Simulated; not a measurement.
System: the Pm⁺ ion, configuration [Xe] 4f4 5d1 6s1 (4f5/2: 4, 5d3/2: 1). Method: Dirac Kohn-Sham, BLYP, spin-unpolarised, spherical densities, finite nucleus; computed with the in-house radial solver.

Wanted: the number of electrons inside radius r (solid) and the radial density 4πr²ρ (dashed).

The count levels off at 60 electrons. Half of them lie within 0.424 bohr, 90 % within 1.58 bohr and 99 % within 3.85 bohr. The radial density has minima at 0.0314, 0.132 and 0.400 bohr, where the count stands at 2.0, 11.2 and 29.1; these part the shells that the density resolves.

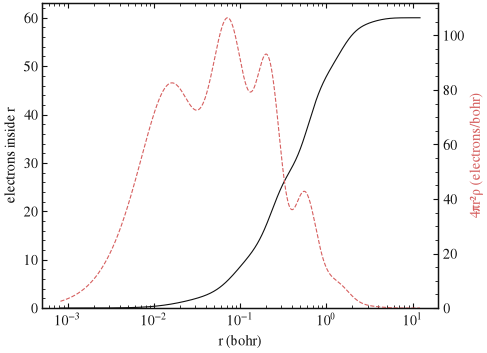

The run behind this took 0.15 s on one thread (processor not recorded).
